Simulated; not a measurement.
# Glassy Al2O3 (200 atoms) under strain: runs compared

Aim: relax glassy Al2O3 (200 atoms), then change its volume to read the bulk modulus from the stress.

Computed with an electronic-structure code: Kohn-Sham DFT, PBE, PAW (set soft_2), plane waves.

## (1) The cell as built

The cell holds 200 atoms: 80 Al and 120 O. Cell: a = 13.046 Å, b = 13.046 Å, c = 13.046 Å, α = 90.0°, β = 90.0°, γ = 90.0°. 200 atoms (80 Al, 120 O) placed at random at 3.05 g/cm³, melted at 4500 K for 20 ps at fixed volume with the Morse and Coulomb pair potential with partial charges (Pedone, Malavasi, Menziani, Cormack and Segre, J. Phys. Chem. B 110, 11780 (2006)). Quenched from 4500 K to 300 K at 20 K/ps and fixed volume, held 5 ps. The starting density is a measured one.

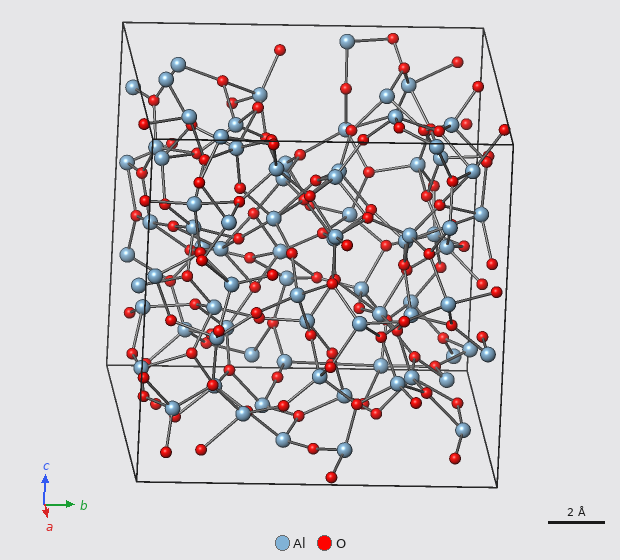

The cell as built. Bonds to atoms that aren't drawn are left out. Some periodic images of atoms are drawn too.

Limits known from the start: The quench rate of 20 K/ps is orders of magnitude faster than experiment, which tends to freeze in extra defects. The starting topology of bonds comes from the classical model, and needn't be the one that DFT or experiment would give. Sampling is at Γ alone.

## (2) The reference run

The reference is a single point at the end of the relaxation.

Every strained cell starts from the geometry of this run, and its atoms are relaxed with the cell held.

Its input, with most atom lines left out:

```yaml
crystal:
  lattice:
    - [13.0313, 0.05101, 0.06979]
    - [0.05101, 13.13973, 0.04806]
    - [0.06979, 0.04806, 13.07194]
  atoms:
    - { symbol: Al, position: [0.13166, 0.64664, 0.49614] }
    - { symbol: Al, position: [0.39011, 0.05298, 0.30062] }
    - { symbol: Al, position: [0.76917, 0.16539, 0.75046] }
    - { symbol: Al, position: [0.44606, 0.57642, 0.71709] }
    - { symbol: Al, position: [0.926, 0.59566, 0.44105] }
    - { symbol: Al, position: [0.08799, 0.24075, 0.3762] }
    - { symbol: Al, position: [0.38687, 0.89181, 0.49372] }
    [... atom lines 8 to 200 left out ...]
kpoints:
  mp_grid: { grid: [1, 1, 1] }
hamiltonian:
  xc: pbe
scf:
  occupations: { method: fermi_dirac, width: 0.05 }
output:
  forces: true
  stress: true
  populations: intrinsic
  dos:
    method: { smearing: { sigma: 0.08 } }
    de: 0.1
    projected: { site_lists: { Al: [Al], O: [O] } }
  eigenvalues: true
  write_density: true
  write_potential: true
  volumetric_format: npy
  elf: true
```

```
free energy per atom   : -556.8214 eV/atom
r.m.s. force component : 0.00371 eV/Å
pressure               : -0.01058 GPa
```

Filled and empty levels are parted by 3.00 eV (at Γ alone); a semilocal functional tends to put such gaps too low. In a disordered cell it changes from sample to sample, and tail or defect levels can set it.

## (3) The runs

Each row is one run, on 4 threads of Arm Neoverse V1, shared host. The free energy is the program's total, comparable only between runs with the same functional, potentials and atoms.

```csv
run,atoms,outcome,"ionic steps, all passes",free energy (eV),time,host memory (GiB)
Single point at the start,200,converged,-,-111351.885,47 s,3.5
Cell and atoms relaxed,200,converged,14,-111364.274,11 min,3.6
Single point at the relaxed geometry,200,converged,-,-111364.274,93 s,3.7
Volume -3 %,200,converged,6,-111363.610,6.2 min,3.6
Volume +3 %,200,converged,11,-111363.619,12 min,3.7
Volume -6 %,200,cut at the time limit,14,-111362.252,15 min,3.5
Volume +6 %,200,cut at the time limit,6,-111361.844,7 min,3.8
```

In some runs the program notes that the SCF threshold is loose for the stress.

## (4) Pressure against volume

Atoms are relaxed at each volume, in the scaled cell.

```csv
volume change (%),volume (Å³/atom),energy change (meV/atom),pressure (GPa),largest move on relaxing (Å),bonds,gap (eV)
-3,10.855,3.32,3.28,0.22,358,3.19
+0,11.191,0.00,-0.01,-,354,3.00
+3,11.526,3.27,-2.87,0.41,351,2.65
```

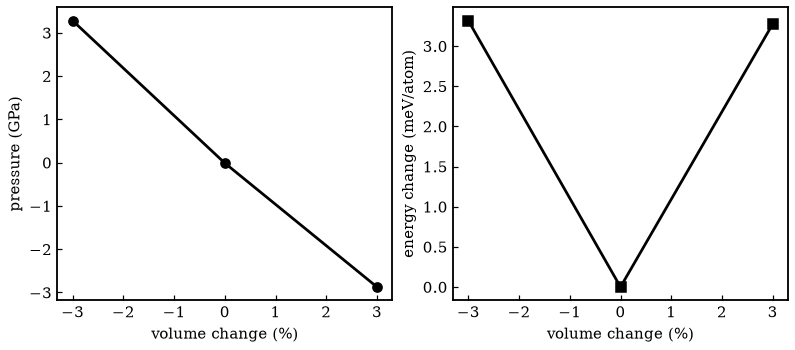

Pressure and energy against volume.

## (5) What came out

The bulk modulus, from the slope of pressure against ln V over the three points nearest the relaxed volume, is 103 GPa. The count of bonds runs from 351 to 358 over the series, so at some points contacts cross the cutoffs. The gap goes from 3.19 eV at the smallest volume to 2.65 eV at the largest, -8.8 eV per unit of ln V by a straight line, on the run's k-points.

Caveats: Strains are finite and relaxations stop at the force tolerance of the input, which can leave moduli too stiff; they are those of a static cell at zero temperature. Volumes are changed with the cell's shape held, so in an anisotropic solid the modulus lies over the one under free hydrostatic load. The program notes that the SCF threshold of the relaxations is loose for the stress.

The DFT runs together took 54 min of wall time.

[Logs are printed without paths, hosts, clocks, repeated set-up lines and the standing remarks that a program may print on its own settings, such as how far it seeks lower states.]

[Hosts, paths, dates, database ids (printed as entryN), source tags and the programs' standing remarks are cut or masked in the printed files.]
